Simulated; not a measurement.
In doubt: masses and optical values from hybrid runs of this build are listed as unsure (in some of the runs), which bears on the screening that GW takes from such a start.

Consider KNbO3 (Amm2).

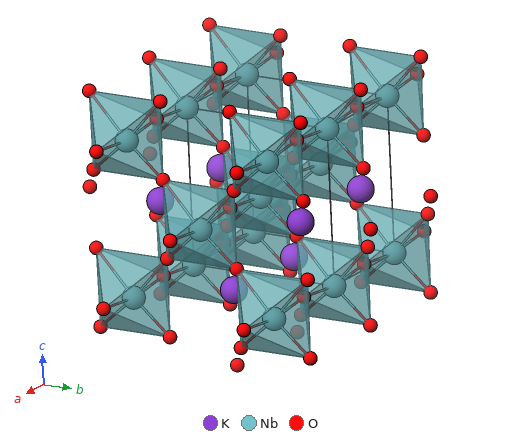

The structure (potassium purple, niobium teal, oxygen red). 2×1×1 conventional cells are drawn. Some periodic images of atoms are drawn too.

Symmetry: Amm2, No. 38, orthorhombic system. Conventional cell: a = 3.971 Å, b = 5.697 Å, c = 5.720 Å, α = 90.00°, β = 90.00°, γ = 90.00°. Nearest to K lie 12 O at 2.73 to 2.99 Å. Nearest to Nb lie 6 O at 1.88 to 2.16 Å. Nearest to O lie 2 Nb at 1.99 Å and 4 K at 2.73 to 2.99 Å. Nearest to O lie 2 Nb at 1.88 to 2.16 Å and 4 K at 2.78 to 2.89 Å. Farther neighbours and most contacts between anions are not listed.

```xyz
5
Lattice="3.9710 0.0000 0.0000 0.0000 2.8485 2.8600 0.0000 -2.8485 2.8600" Properties=species:S:1:pos:R:3 pbc="T T T"
K     1.9855    0.0000    2.9223
Nb    0.0000    0.0000   -0.0014
O     1.9855    0.0000    0.1910
O     0.0000    1.4403    1.6129
O     0.0000   -1.4403    1.6129
```

Geometry: measured cell, ions relaxed with LDA. The runs that relaxed it are not among those shown. PAW set soft_2, made with PBE.

Gaps computed with an electronic-structure code without a self-energy: HSE06 3.34 eV, r2SCAN 2.42 eV and PBE0 4.09 eV.

What gap should G0W0 on HSE06 give (4×4×4 mesh, 512 empty bands, screening to 230 eV, default PAW files)?

About 3.83 eV: on its mesh the run moves the gap from 3.34 eV by +0.48 eV. Among the scalar-relativistic levels given, PBE0 is nearest (+0.26 eV). Bands and cutoff are finite, so the gap is not at the basis limit. The miss can reach some tenths of an eV and take either sign; the mesh is an error of its own. The 4×4×4 mesh is coarse for this cell (its supercell is 16 Å along the shortest edge). The RPA ε∞ on it, from the HSE06 start, is 3.83, 4.05 and 4.16; such meshes misread the long-range screening, most where the gap is narrow. The many-body steps are scalar-relativistic: spin-orbit coupling is not in them.

Wall times in the study that this comes from, which may hold more runs than are used here (KNbO3, 5 atoms), all on 1 × NVIDIA H100 80GB HBM3 (shared by up to 6 runs) with 3 threads of AMD EPYC 7R13 (Zen 3), shared host:

| run | level | k-mesh | cutoff | empty bands | screening cutoff | frequencies | runs | wall time |
| --- | --- | --- | --- | --- | --- | --- | --- | --- |
| SCF and bands | LDA | 6×6×6 | 420 eV | – | – | – | 1 | 7.3 s |
| G0W0 | LDA | 4×4×4 | 420 eV to 930 eV | 84 to 759 | 69 eV to 299 eV | contour deformation; plasmon pole | 7 | 8.8 to 60 s each |
| SCF and bands | HSE06 | 4×4×4 | 420 eV | – | – | – | 1 | 20 s |
| SCF and bands | r2SCAN | 6×6×6 | 500 eV | – | – | – | 1 | 8.2 s |
| SCF and bands | LDA, spin-orbit | 6×6×6 | 420 eV | – | – | – | 1 | 9.7 s |
| G0W0 | HSE06 | 4×4×4 | 420 eV | 512 | 230 eV | contour deformation | 1 | 66 s |
| SCF and optical response | LDA | 6×6×6 | 420 eV | – | – | – | 1 | 65 s |
| dielectric response | LDA | 6×6×6 | 420 eV | – | – | – | 1 | 25 s |
| SCF and bands | PBE0 | 4×4×4 | 420 eV | – | – | – | 1 | 11 s |
| G0W0 | r2SCAN | 4×4×4 | 500 eV | 512 | 230 eV | contour deformation | 1 | 51 s |

[Paths, hosts, dates, memory and timing lines, banners, echoed tables and standing remarks are left out of the program output.]

[Logs are printed without paths, hosts, clocks, repeated set-up lines and the standing remarks that a program may print on its own settings, such as how far it seeks lower states.]

[Runs of the session that timed out or met a known fault of the program may be left out.]

[Cells called generated may have been cut or substituted from an entry of the Crystallography Open Database or the Materials Project.]

[Hosts, paths, dates, database ids (printed as entryN), source tags and the programs' standing remarks are cut or masked in the printed files.]
